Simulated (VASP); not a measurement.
**Core levels calculation, with input and output: Ti2InC (part 1 of 2)**

System: Ti2InC (P6₃/mmc, 8 atoms in the cell).
Method: Kohn-Sham DFT of a periodic cell, PBEsol, VASP PAW PBE potentials, recommended, no spin polarisation (VASP 6.6.1).

The structure derives from a Materials Project entry.

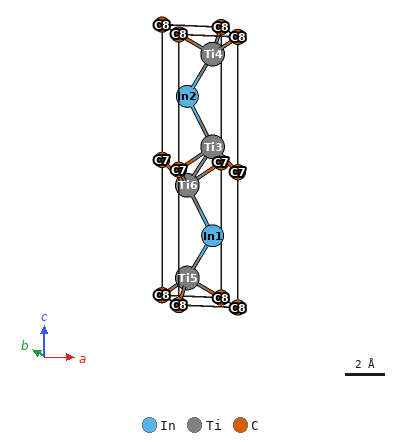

The structure as given in the input (ball-and-stick view of the cell of the calculation, seen slightly off an axis; atoms are numbered from 1 in the order of the input). An atom can appear more than once, as a periodic image.

INCAR:
```
SYSTEM = Ti2InC
ALGO = Normal ; CLL = 2
CLN = 3 ; CLNT = 1
CLZ = 1 ; EDIFF = 1E-6
ENCUT = 300 ; GGA = PS
ICORELEVEL = 2 ; ISIF = 2
ISMEAR = 1 ; KPAR = 4
LASPH = .TRUE. ; LCHARG = .FALSE.
LREAL = .FALSE. ; LWAVE = .FALSE.
NELECT = 83.0 ; NELM = 100
PREC = Accurate ; SIGMA = 0.1
```

KPOINTS:
```
k-points
0
G
  11 11 3
  0 0 0
```

POSCAR:
```
Ti2InC
1.0
    3.1355898060      0.0000000000      0.0000000000
   -1.5677949030      2.7155004280      0.0000000000
    0.0000000000      0.0000000000     14.1305132300
In In Ti C
1 1 4 2
Direct
    0.6666666700      0.3333333300      0.2500000000
    0.3333333300      0.6666666700      0.7500000000
    0.6666666700      0.3333333300      0.5787604700
    0.6666666700      0.3333333300      0.9212395300
    0.3333333300      0.6666666700      0.0787604700
    0.3333333300      0.6666666700      0.4212395300
    0.0000000000      0.0000000000      0.5000000000
    0.0000000000      0.0000000000      0.0000000000
```

Command:
```bash
cat potpaw_PBE.64/In_d/POTCAR potpaw_PBE.64/In_d/POTCAR potpaw_PBE.64/Ti_sv/POTCAR potpaw_PBE.64/C/POTCAR > POTCAR
mpirun -np 4 vasp_std > vasp.out
```

OSZICAR:
```
N       E                     dE             d eps       ncg     rms          rms(c)
DAV:   1     0.659160707670E+03    0.65916E+03   -0.30299E+04  3144   0.166E+03
DAV:   2    -0.164463043655E+03   -0.82362E+03   -0.80635E+03  3152   0.533E+02
DAV:   3    -0.300209243370E+03   -0.13575E+03   -0.13276E+03  4569   0.198E+02
DAV:   4    -0.313849848054E+03   -0.13641E+02   -0.13526E+02  4760   0.557E+01
DAV:   5    -0.314827299183E+03   -0.97745E+00   -0.97609E+00  4816   0.130E+01    0.579E+01
DAV:   6    -0.299302951479E+03    0.15524E+02   -0.12022E+02  4634   0.572E+01    0.142E+01
DAV:   7    -0.299602541644E+03   -0.29959E+00   -0.19148E+01  4408   0.246E+01    0.115E+01
DAV:   8    -0.299657670673E+03   -0.55129E-01   -0.15757E+01  4280   0.174E+01    0.822E+00
DAV:   9    -0.298874560183E+03    0.78311E+00   -0.46738E+00  4440   0.941E+00    0.417E+00
DAV:  10    -0.298879527652E+03   -0.49675E-02   -0.54646E-01  4264   0.388E+00    0.136E+00
DAV:  11    -0.298873513042E+03    0.60146E-02   -0.93948E-02  4184   0.288E+00    0.126E+00
DAV:  12    -0.298874010906E+03   -0.49786E-03   -0.13207E-02  4392   0.758E-01    0.426E-01
DAV:  13    -0.298873111051E+03    0.89985E-03   -0.41936E-03  4736   0.453E-01    0.374E-01
DAV:  14    -0.298873069412E+03    0.41640E-04   -0.11041E-03  4456   0.227E-01    0.279E-01
DAV:  15    -0.298873044614E+03    0.24798E-04   -0.12598E-04  4672   0.821E-02    0.107E-01
DAV:  16    -0.298873047368E+03   -0.27547E-05   -0.14076E-05  4288   0.223E-02    0.663E-02
DAV:  17    -0.298873047019E+03    0.34948E-06   -0.77755E-06  3352   0.150E-02
   1 F= -.29887305E+03 E0= -.29887307E+03  d E =0.588770E-04
```

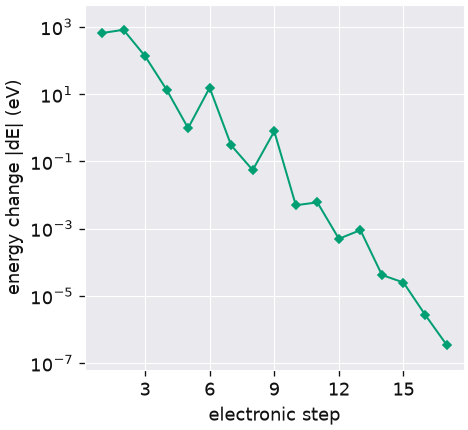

Convergence of the self-consistent field: energy change |dE| against the electronic step. It takes 17 electronic steps. The density is held fixed in the first few steps, and dE rises again when its update begins.

Parts of OUTCAR:
```
SYSTEM = Ti2InC
   EDIFF = 1E-6
   ENCUT = 300
   GGA = PS
   ISIF = 2
   ISMEAR = 1
   LASPH = .TRUE.
   LREAL = .FALSE.
   NELECT = 83.0
   NELM = 100
   PREC = Accurate

 ion  position               nearest neighbor table
   1  0.667  0.333  0.250-   5 3.02   6 3.02   5 3.02   6 3.02   5 3.02   6 3.02
   2  0.333  0.667  0.750-   3 3.02   4 3.02   3 3.02   4 3.02   3 3.02   4 3.02
   3  0.667  0.333  0.579-   7 2.13   7 2.13   7 2.13   6 2.87   6 2.87   6 2.87   2 3.02   2 3.02
                             2 3.02
   4  0.667  0.333  0.921-   8 2.13   8 2.13   8 2.13   5 2.87   5 2.87   5 2.87   2 3.02   2 3.02
                             2 3.02
   5  0.333  0.667  0.079-   8 2.13   8 2.13   8 2.13   4 2.87   4 2.87   4 2.87   1 3.02   1 3.02
                             1 3.02
   6  0.333  0.667  0.421-   7 2.13   7 2.13   7 2.13   3 2.87   3 2.87   3 2.87   1 3.02   1 3.02
                             1 3.02
   7  0.000  0.000  0.500-   3 2.13   6 2.13   3 2.13   6 2.13   3 2.13   6 2.13
   8  0.000  0.000  0.000-   4 2.13   5 2.13   4 2.13   5 2.13   4 2.13   5 2.13

  LATTYP: Found a hexagonal cell.
 ALAT       =     3.1355898060
 C/A-ratio  =     4.5064929102

  Lattice vectors:

 A1 = (   3.1355898060,   0.0000000000,   0.0000000000)
 A2 = (  -1.5677949030,   2.7155004280,   0.0000000000)
 A3 = (   0.0000000000,   0.0000000000,  14.1305132300)

Analysis of symmetry for initial positions (statically):
=====================================================================
 Subroutine PRICEL returns:
 Original cell was already a primitive cell.

 Routine SETGRP: Setting up the symmetry group for a
 hexagonal supercell.

 Subroutine GETGRP returns: Found 12 space group operations
 (whereof  6 operations were pure point group operations)
 out of a pool of 24 trial point group operations.

The static configuration has the point symmetry C_3v.
 The point group associated with its full space group is D_3h.

Analysis of symmetry for dynamics (positions and initial velocities):
=====================================================================
 Subroutine PRICEL returns:
 Original cell was already a primitive cell.

 Routine SETGRP: Setting up the symmetry group for a
 hexagonal supercell.

 Subroutine GETGRP returns: Found 12 space group operations
 (whereof  6 operations were pure point group operations)
 out of a pool of 24 trial point group operations.

The dynamic configuration has the point symmetry C_3v.
 The point group associated with its full space group is D_3h.

 Subroutine INISYM returns: Found 12 space group operations
 (whereof  6 operations are pure point group operations),
 and found     1 'primitive' translations

----------------------------------------------------------------------------------------

                                     Primitive cell

  volume of cell :     120.3170

  direct lattice vectors                    reciprocal lattice vectors
     3.135589806  0.000000000  0.000000000     0.318919266  0.184128124  0.000000000
    -1.567794903  2.715500428  0.000000000     0.000000000  0.368256248  0.000000000
     0.000000000  0.000000000 14.130513230     0.000000000  0.000000000  0.070768838

  length of vectors
     3.135589806  3.135589806 14.130513230     0.368256248  0.368256248  0.070768838

  position of ions in fractional coordinates (direct lattice)
     0.666666670  0.333333330  0.250000000
     0.333333330  0.666666670  0.750000000
     0.666666670  0.333333330  0.578760470
     0.666666670  0.333333330  0.921239530
     0.333333330  0.666666670  0.078760470
     0.333333330  0.666666670  0.421239530
     0.000000000  0.000000000  0.500000000
     0.000000000  0.000000000  0.000000000

  ion indices of the primitive-cell ions
   primitive index   ion index
                 1           1
                 2           2
                 3           3
                 4           4
                 5           5
                 6           6
                 7           7
                 8           8

----------------------------------------------------------------------------------------

 KPOINTS: k-points

Automatic generation of k-mesh.
 Grid dimensions read from file:
 generate k-points for:   11   11    3

 Generating k-lattice:

  Cartesian coordinates                     Fractional coordinates (reciprocal lattice)
     0.028992661  0.016738920  0.000000000     0.090909091  0.000000000  0.000000000
     0.000000000  0.033477841  0.000000000     0.000000000  0.090909091  0.000000000
     0.000000000  0.000000000  0.023589613     0.000000000  0.000000000  0.333333333

  Length of vectors
     0.033477841  0.033477841  0.023589613

  Shift w.r.t. Gamma in fractional coordinates (k-lattice)
     0.000000000  0.000000000  0.000000000

 Subroutine IBZKPT returns following result:
 ===========================================

 Found     32 irreducible k-points:

 Following reciprocal coordinates:
            Coordinates               Weight
  0.000000  0.000000  0.000000      1.000000
  0.090909  0.000000  0.000000      6.000000
  0.181818  0.000000  0.000000      6.000000
  0.272727  0.000000  0.000000      6.000000
  0.363636  0.000000  0.000000      6.000000
  0.454545  0.000000  0.000000      6.000000
  0.090909  0.090909  0.000000      6.000000
  0.181818  0.090909  0.000000     12.000000
  0.272727  0.090909  0.000000     12.000000
  0.363636  0.090909  0.000000     12.000000
  0.454545  0.090909  0.000000      6.000000
  0.181818  0.181818  0.000000      6.000000
  0.272727  0.181818  0.000000     12.000000
  0.363636  0.181818  0.000000     12.000000
  0.272727  0.272727  0.000000      6.000000
  0.363636  0.272727  0.000000      6.000000
  0.000000  0.000000  0.333333      2.000000
  0.090909  0.000000  0.333333     12.000000
  0.181818  0.000000  0.333333     12.000000
  0.272727  0.000000  0.333333     12.000000
  0.363636  0.000000  0.333333     12.000000
  0.454545  0.000000  0.333333     12.000000
  0.090909  0.090909  0.333333     12.000000
  0.181818  0.090909  0.333333     24.000000
 [... further k-points ...]
   k-points           NKPTS =     32   k-points in BZ     NKDIM =     32   number of bands    NBANDS=     49
   number of dos      NEDOS =    301   number of ions     NIONS =      8
   total plane-waves  NPLWV =  25920
   dimension x,y,z NGX =    18 NGY =   18 NGZ =   80
   dimension x,y,z NGXF=    36 NGYF=   36 NGZF=  160
   ions per type =               1   1   4   2
   NGX,Y,Z   is equivalent  to a cutoff of   9.54,  9.54,  9.41 a.u.
   NGXF,Y,Z  is equivalent  to a cutoff of  19.09, 19.09, 18.82 a.u.
 SYSTEM =  Ti2InC
   PREC   = accura    normal or accurate (medium, high low for compatibility)
   ISTART =      0    job   : 0-new  1-cont  2-samecut
   ICHARG =      2    charge: 1-file 2-atom 10-const
   ISPIN  =      1    spin polarized calculation?
   LNONCOLLINEAR =      F non collinear calculations
   LSORBIT =      F    spin-orbit coupling
   LASPH  =      T    aspherical Exc in radial PAW
   ENCUT  =  300.0 eV  22.05 Ry    4.70 a.u.   4.43  4.43 19.96*2*pi/ulx,y,z
   NELM   =    100;   NELMIN=  2; NELMDL= -5     # of ELM steps
   EDIFF  = 0.1E-05   stopping-criterion for ELM
   LREAL  =      F    real-space projection
   EDIFFG = 0.1E-04   stopping-criterion for IOM
   NSW    =      0    number of steps for IOM
   IBRION =     -1    ionic relax: 0-MD 1-quasi-New 2-CG
   NFREE  =      0    steps in history (QN), initial steepest desc. (CG)
   ISIF   =      2    stress and relaxation
   ISYM   =      2    0-nonsym 1-usesym 2-fastsym
   POTIM  = 0.5000    time-step for ionic-motion
   TEBEG  =    0.0;   TEEND  =   0.0 temperature during run
   PSTRESS=    0.0 pullay stress
   NELECT =      83.0000    total number of electrons
   NUPDOWN=      -1.0000    fix difference up-down
   EMIN   =  10.00;   EMAX   =-10.00  energy-range for DOS
   EFERMI =   0.00;   METHOD = LEGACY
   ISMEAR =     1;   SIGMA  =   0.10  broadening in eV -4-tet -1-fermi 0-gaus
   EFERMI_NEDOS =   21; number of points for ismear=-14 and -15
   IALGO  =     38    algorithm
   IMIX   =      4    mixing-type and parameters
     AMIX     =   0.40;   BMIX     =  1.00
     AMIX_MAG =   1.60;   BMIX_MAG =  1.00
  volume/ion in A,a.u.               =      15.04       101.49
  Fermi-wavevector in a.u.,A,eV,Ry     =   1.446522  2.733531 28.469200  2.092427
  Thomas-Fermi vector in A             =   2.564581
   LORBIT       =      0    0 simple, 1 ext, 2 COOP (PROOUT), +10 PAW based schemes
   GGA     = PS    functional components
   LHFCALC =     F    Hartree Fock is set to
   AEXX    =    0.0000 exact exchange contribution
   IVDW    =     0    specifies the selected vdW correction
   LEPSILON=     F    determine dielectric tensor
   LRPA    =     F    only Hartree local field effects (RPA)
 non-spin polarized calculation
 Methfessel and Paxton  Order N= 1 SIGMA  =   0.10
  energy-cutoff  :      300.00
  volume of cell :      120.32
 maximum number of plane-waves:      1456
 NGX is ok and might be reduce to    18
   NGX =  9   NGY =  9   NGZ = 39

 number of electron      83.0000015 magnetization

 Free energy of the ion-electron system (eV)
  ---------------------------------------------------
  ext. energy  EPLUGINS =         0.00000000
  ---------------------------------------------------
  free energy    TOTEN  =      -298.87304702 eV

  energy without entropy =     -298.87310590  energy(sigma->0) =     -298.87306664

 the core state eigenenergies are
   1-  1s -27802.5414  2s  -4205.6338  2p  -3780.5748  3s   -816.5379  3p   -677.3061
       3d   -463.9824  4s   -119.4946  4p    -76.4903
   2-  1s -27734.1632  2s  -4140.7155  2p  -3714.6958  3s   -774.6134  3p   -635.1681
       3d   -418.8453  4s   -105.8341  4p    -64.2967
   3-  1s  -4853.7560  2s   -522.3046  2p   -429.6021
   4-  1s  -4853.7560  2s   -522.3046  2p   -429.6021
   5-  1s  -4853.8715  2s   -522.3795  2p   -429.6810
   6-  1s  -4853.8715  2s   -522.3795  2p   -429.6810
   7-  1s   -256.4203
   8-  1s   -256.4203

 E-fermi :   9.2461     XC(G=0): -11.8965     alpha+bet :-16.8150

 val. band max:        9.2359705415   @ k =   0.1818   0.1818   0.3333
 cond. band min:       9.2809330950   @ k =   0.2727   0.2727   0.3333
 fundamental gap:      0.0449625535
 Fermi energy:         9.2460589945
```

Time and hardware: the VASP run behind this (8 atoms in its input) took 32 s of wall time on 4 MPI ranks of Intel Xeon Platinum 8259CL (Skylake/Cascade Lake). The host was shared with other jobs, which can slow a run.
